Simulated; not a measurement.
**SrHfO3 (Pm-3m): G0W0 under other settings**

A base run on SrHfO3 (Pm-3m), then changed inputs.

Method: G0W0 on LDA, plane waves, PAW.

## Step 1: The structure

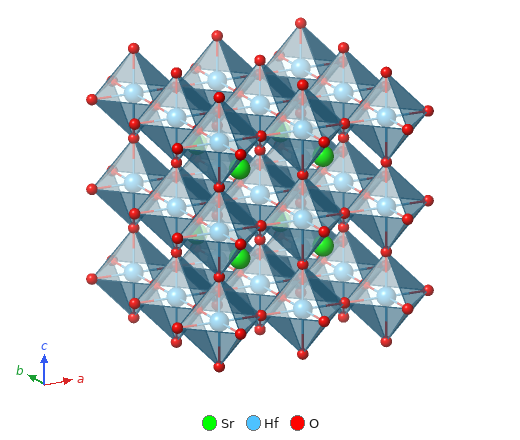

Start, viewed from a free direction; strontium green, hafnium blue, oxygen red. 2×2×2 cells are drawn. Some periodic images of atoms are drawn too.

The cell and positions come from the Crystallography Open Database and are kept as given unless a step says otherwise. Spin-orbit coupling is left out unless a step names it. The default PAW set here is soft_1. Its files were made with PBE; for other functionals the partial waves and projectors stay those of PBE.

## Step 2: The base run: 4×4×4 mesh, 90 empty bands, screening to 69 eV

Now the one-shot GW correction: screening in the RPA, then the self-energy of the levels asked for.

input.yaml reads:

```yaml
crystal:
  lattice:
    - [4.1138, 0.0, 0.0]
    - [0.0, 4.1138, 0.0]
    - [0.0, 0.0, 4.1138]
  atoms:
    - { symbol: Sr, position: [0.5, 0.5, 0.5] }
    - { symbol: Hf, position: [0.0, 0.0, 0.0] }
    - { symbol: O, position: [0.5, 0.0, 0.0] }
    - { symbol: O, position: [0.0, 0.5, 0.0] }
    - { symbol: O, position: [0.0, 0.0, 0.5] }
kpoints:
  mp_grid: { grid: [4, 4, 4] }
hamiltonian:
  xc: lda
  pseudopotentials: { kind: paw, paw: { folder: "./paw" } }
scf:
  occupations: { method: fixed }
gw:
  n_empty_bands: 90
  ecut_chi: 69
  qp_bands: [v2, c2]
  qp_kpoints: band_edges
  screening: { model: contour_deformation }
```

Command:

```console
$ dft run input.yaml --threads 3 --pin off --max-ram 92160MiB --backend cuda --events-out ev --progress --plain --runs-dir out --devices 1 --max-vram 13GiB
```

Numbers of over 12 decimals in the logs are rounded to 6 here.

Output:

```text
Warning: <dir> the record states the generating functional pbe (its physics header spells it `PBE`), which answers neither for hamiltonian.xc's functional nor for the lda family's — results may be inconsistent (PPs are generated against a specific XC)
Warning: <dir> the record states the generating functional pbe (its physics header spells it `PBE`), which answers neither for hamiltonian.xc's functional nor for the lda family's — results may be inconsistent (PPs are generated against a specific XC)
Warning: <dir> the record states the generating functional pbe (its physics header spells it `PBE`), which answers neither for hamiltonian.xc's functional nor for the lda family's — results may be inconsistent (PPs are generated against a specific XC)
GPUs: using 1 of 1 available (devices: 1).
Engine: dft, x86_64-unknown-linux-gnu
Pseudopotentials: kind: paw
Pseudopotential: Sr, paw, valence charge 10, recommended cutoff 420 eV (normal), <dir>
Pseudopotential: Hf, paw, valence charge 26, recommended cutoff 420 eV (normal), <dir>
Pseudopotential: O, paw, valence charge 6, recommended cutoff 420 eV (normal), <dir>
Functional definition: SPW92
  exchange = slater_x
  correlation = pw_c
device memory: the entry about to start is reckoned to put 1.1 GiB on a device that reports 78.5 GiB free (of which the cap on the GPU budget leaves the run 13.0 GiB)
GPU FFT provider: cuFFT
GPU libraries: cuBLAS 13.8.2, cuFFT 12.4.0, cuSOLVER 12.3.4
Crystal: 5 atoms, lattice volume = 69.619 Å³
Basis set: ecut = 420 eV, 1357 PW (Γ)
Bands: 33, of which v1, the nominal top of the filled ones, is band 27 counted from 1 (26 counted from 0)
Symmetry: 48 space group operations
Space group: Pm-3m (ITA 221), of the structure as read, at distance tolerance 4.1e-5 Å
k-points: 10 of 64
Non-local potential: Sr, projectors of the file, l = 0: 3, l = 1: 2, l = 2: 2
Non-local potential: Hf, projectors of the file, l = 0: 3, l = 1: 2, l = 2: 2, l = 3: 3
Non-local potential: O, projectors of the file, l = 0: 2, l = 1: 2, l = 2: 1
PAW form: soft (Blöchl's): semilocal exchange-correlation on the pseudo side does not see the compensation charge
PAW frozen core: Sr, regenerated for the run's functional, and the local potential with it (the file was generated under x = pbe(κ = 0.804, μ = 0.219515), c = pbe(β = 0.066725))
PAW frozen core: Hf, regenerated for the run's functional, and the local potential with it (the file was generated under x = pbe(κ = 0.804, μ = 0.219515), c = pbe(β = 0.066725))
PAW frozen core: O, regenerated for the run's functional, and the local potential with it (the file was generated under x = pbe(κ = 0.804, μ = 0.219515), c = pbe(β = 0.066725))
PAW one-centre angular grid: Sr, 110 points (default); XC on 64 Gauss nodes
[...]
E_vxc        = -683.369512  (∫ρ·V_xc dr)
  E_paw        = -10506.986606  (= ΣΔE_a)
  E_vpaw       = -253.640357  (= ΣTr[D̂ρ^β])
  E_aug_tail   = 0.002473  (compensation charges beyond the density's cutoff)
  E_ewald      = -5863.927668
  E_core_change = 3.041987  (= ΣΔE_core)
  E_smearing   = -0.000000  (= −TS)
  E_closure    = -0.000000  (closes the sum)
  Σ components = -20597.121635   (vs F -20597.121635, Δ=0.00e0)
--- Band table (eV; the first three rows and the last of 10) ---
  k-point 0: bands = [... 23 lower, 9.0500, 9.8362, 9.8362, 9.8362, 13.6639, 13.6639, 13.6639, 14.5000, ... 2 higher]
  k-point 1: bands = [... 23 lower, 8.5163, 8.6845, 9.6996, 9.6996, 13.9101, 14.9759, 14.9759, 15.5409, ... 2 higher]
  k-point 2: bands = [... 23 lower, 7.9931, 8.3731, 9.6301, 9.6301, 14.2264, 16.4163, 16.5255, 16.5255, ... 2 higher]
  k-point 9: bands = [... 23 lower, 6.5012, 10.0249, 10.0249, 10.0249, 16.1883, 16.1883, 16.1883, 18.1515, ... 2 higher]
--- G₀W₀: contour deformation, 6 samples at zero and on the imaginary axis and 1 off it, 64 q-points, 90 empty bands' worth ---
  eigenvalues of the whole cell's RPA ε∞ on this k-mesh (on a slab, of 1 + 4πα/V) = 4.4820, 4.4820, 4.4820; static W/v taken at q = 0 is 0.223117
  bands read: the sum over 117 bands ends inside a degenerate multiplet in 2 slots, whose members it reads at an even weight; the widest, k=1: bands 117 to 118 (counted from 1) at 1/2 each
  gw.qp_kpoints: band_edges: 7 of 10 stored k-points solved, in 1 pass; an edge of the gap read off the rows below is read off those points alone
    valence top: of the k-points left out ik 6 came nearest to being solved in a further pass, in band 27 (counted from 1, as in the quasiparticle table): it holds the edge there only if its correction is more favourable than any solved in that band by at least 0.515 eV; those differ by 0.095 eV
    conduction bottom: of the k-points left out ik 3 came nearest to being solved in a further pass, in band 28 (counted from 1, as in the quasiparticle table): it holds the edge there only if its correction is more favourable than any solved in that band by at least 1.481 eV; those differ by 0.344 eV
    ik  band        ε_KS         Σx   Σc(E_QP)       V_xc       Z   E_QP_lin       E_QP  E_QP is
     0    26      9.8362   -27.9716     4.9051   -22.7656  0.7680     9.5343     9.5353  root
     0    27      9.8362   -27.9716     4.9051   -22.7656  0.7680     9.5343     9.5353  root
     0    28     13.6639    -9.7614    -4.2556   -15.5334  0.8284    15.2020    15.1803  root
     0    29     13.6639    -9.7614    -4.2556   -15.5334  0.8284    15.2020    15.1803  root
     1    26      9.6996   -27.8594     4.9122   -22.6297  0.7679     9.3809     9.3821  root
     1    27      9.6996   -27.8594     4.9122   -22.6297  0.7679     9.3809     9.3821  root
     1    28     13.9101   -10.0615    -4.3251   -15.9351  0.8263    15.4820    15.4586  root
     1    29     14.9759   -11.3810    -4.2342   -17.2559  0.8132    16.6464    16.6166  root
[...]
9    26     10.0249   -25.6385     4.6635   -20.7402  0.7613     9.7893     9.7899  root
     9    27     10.0249   -25.6385     4.6635   -20.7402  0.7613     9.7893     9.7899  root
     9    28     16.1883    -7.6165    -4.4032   -13.5270  0.8313    17.7197    17.6955  root
     9    29     16.1883    -7.6165    -4.4032   -13.5270  0.8313    17.7197    17.6955  root
[key lines of the parts left out:]
SCF converged after 9 iterations
Free energy (F): -20597.121635 eV
Fermi energy:    10.024861 eV
```

Run time: 20 s. Hardware: 1 × NVIDIA H100 80GB HBM3 (shared by 6 runs) with 3 threads of AMD EPYC 7R13 (Zen 3), shared host; peak memory 1 GiB.

In the SCF lines HF is the Harris–Foulkes energy and dr2 the Hartree energy of the density residual, in eV; the loop may stop once dr2 is under the threshold and the program's other checks hold. Hψ counts applications of the Hamiltonian.

Numbers from this step:

```yaml
bands_summed: 117
rpa_eps_infinity_on_this_mesh_eigenvalues: 4.482, 4.482, 4.482
plane_waves_in_the_screening_matrix: 81
q_points_in_the_mesh: 64
g0w0_gap_on_the_mesh: 5.390 eV
k_of_the_valence_top: -0.5, -0.5, -0.5
k_of_the_conduction_bottom: 0, 0, 0
starting_gap_on_the_mesh: 3.639 eV
z_at_the_valence_top: 0.7613
z_at_the_conduction_bottom: 0.8284
least_direct_g0w0_gap_on_the_computed_points: 5.645 eV
```

The gap on the mesh goes from 3.64 eV to 5.39 eV, a correction of +1.75 eV. Between the two edge states, bare exchange in place of the xc potential would open the gap by 10.67 eV, and correlation takes back 8.92 eV.

## Step 3: Variant: no symmetry

input.yaml, as its differences from that of step 2:

```diff
@@ -11,2 +11,3 @@
     - { symbol: O, position: [0.0, 0.0, 0.5] }
+  symmetry: { detect: false }
 kpoints:
@@ -19,4 +20,4 @@
 gw:
-  n_empty_bands: 90
-  ecut_chi: 69
+  n_empty_bands: 73
+  ecut_chi: 60
   qp_bands: [v2, c2]
```

Output:

```text
[...]
GPUs: using 1 of 1 available (devices: 1).
[...]
GPU FFT provider: cuFFT
GPU libraries: cuBLAS 13.8.2, cuFFT 12.4.0, cuSOLVER 12.3.4
Crystal: 5 atoms, lattice volume = 69.619 Å³
Basis set: ecut = 420 eV, 1357 PW (Γ)
Bands: 33, of which v1, the nominal top of the filled ones, is band 27 counted from 1 (26 counted from 0)
Symmetry: 1 space group operations
k-points: 36 of 64 (time reversal used)
[...]
GPU buffer pool allocated for 27000 grid points (all kernels)
[...]
SCF iter   1: F=—  HF=-20598.510461 eV  |F-HF|=—  |Δ(HF+E_count)|=         —  Δρ=9.21e-2  dr2=4.90e0  ethr=3.10e-3  ⟨swp⟩=4.9  Hψ=4415  notcnv=0  defer=113
[...]
SCF iter  11: F=-20597.121635 eV  HF=-20597.121635 eV  |F-HF|=9.82e-11  |Δ(HF+E_count)|=   2.82e-8  Δρ=9.85e-7  dr2=6.46e-10  ethr=1.85e-10  ⟨swp⟩=1.0  Hψ=3227  notcnv=0
SCF 1 converged in 11 iterations: F = -20597.121635 eV  dr2 = 6.46e-10
[...]
NSCF: frozen V_eff on 36 k-points
[...]
G₀W₀ screening: q 1/36
[... further progress lines ...]
SCF converged after 11 iterations
Free energy (F): -20597.121635 eV
[...]
Internal energy: -20597.121635 eV  (E = F + TS)
E sigma→0 (E₀):  -20597.121635 eV
Fermi energy:    10.024835 eV
[...]
--- Band table (eV; the first three rows and the last of 36) ---
  k-point 0: bands = [... 23 lower, 9.0500, 9.8362, 9.8362, 9.8362, 13.6641, 13.6641, 13.6641, 14.5000, ... 2 higher]
  k-point 1: bands = [... 23 lower, 8.5163, 8.6845, 9.6996, 9.6996, 13.9103, 14.9760, 14.9760, 15.5409, ... 2 higher]
  k-point 2: bands = [... 23 lower, 7.9931, 8.3731, 9.6301, 9.6301, 14.2266, 16.4163, 16.5257, 16.5257, ... 2 higher]
  k-point 35: bands = [... 23 lower, 6.5012, 10.0248, 10.0248, 10.0248, 16.1882, 16.1882, 16.1882, 18.1516, ... 2 higher]
[...]
0    26      9.8362   -27.9718     4.9471   -22.7658  0.7694     9.5765     9.5773  root
     0    27      9.8362   -27.9718     4.9471   -22.7658  0.7694     9.5765     9.5773  root
     0    28     13.6641    -9.7612    -4.1731   -15.5333  0.8294    15.2873    15.2630  root
     0    29     13.6641    -9.7612    -4.1731   -15.5333  0.8294    15.2873    15.2630  root
     1    26      9.6996   -27.8596     4.9544   -22.6298  0.7692     9.4234     9.4243  root
     1    27      9.6996   -27.8596     4.9544   -22.6298  0.7692     9.4234     9.4243  root
     1    28     13.9103   -10.0614    -4.2407   -15.9350  0.8272    15.5695    15.5431  root
     1    29     14.9760   -11.3808    -4.1521   -17.2558  0.8145    16.7322    16.6989  root
[...]
35    26     10.0248   -25.6386     4.7078   -20.7401  0.7630     9.8338     9.8342  root
    35    27     10.0248   -25.6386     4.7078   -20.7401  0.7630     9.8338     9.8342  root
    35    28     16.1882    -7.6165    -4.3328   -13.5271  0.8321    17.7926    17.7659  root
    35    29     16.1882    -7.6165    -4.3328   -13.5271  0.8321    17.7926    17.7659  root
```

Run time: 25 s. Hardware: 1 × NVIDIA H100 80GB HBM3 (shared by 6 runs) with 3 threads; peak memory 1.1 GiB.

The G0W0 gap on the mesh is 5.429 eV.

Against the base:

```
              setting  base  variant
          empty bands    90       73
screening cutoff (eV)    69       60
   symmetry detection     -    false
```

```
                                    quantity  variant   base
                    starting gap on the mesh    3.639  3.639
                        G0W0 gap on the mesh    5.429  5.390
least direct G0W0 gap on the computed points    5.686  5.645
                        Z at the valence top    0.763  0.761
                  Z at the conduction bottom    0.829  0.828
```

## Step 4: Summary of results

```
base        : 5.39 eV, 20 s
no symmetry : 5.43 eV, 25 s
```

What this shows: No symmetry: the gap moves by +0.04 eV. The variant differs from the base in empty bands, screening cutoff and symmetry detection together, so the change can't be laid to one of them. Symmetry itself changes the cost, not the physics. All runs here use a coarse mesh and modest cutoffs; they test settings and are not final values. The 4×4×4 mesh is coarse for this cell (its supercell is 16 Å along the shortest edge). The RPA ε∞ on it, from the LDA start, is 4.48; such meshes misread the long-range screening, most where the gap is narrow. This is the ideal cubic cell; many perovskites, halides above all, are cubic only on average, and local tilts or off-centring can widen the gap. The many-body steps are scalar-relativistic: spin-orbit coupling is not in them.

[Paths, hosts, dates, memory and timing lines, banners, echoed tables and standing remarks are left out of the program output.]

[Logs are printed without paths, hosts, clocks, repeated set-up lines and the standing remarks that a program may print on its own settings, such as how far it seeks lower states.]

[Runs of the session that timed out or met a known fault of the program may be left out.]

[Cells called generated may have been cut or substituted from an entry of the Crystallography Open Database or the Materials Project.]

[Hosts, paths, dates, database ids (printed as entryN), source tags and the programs' standing remarks are cut or masked in the printed files.]
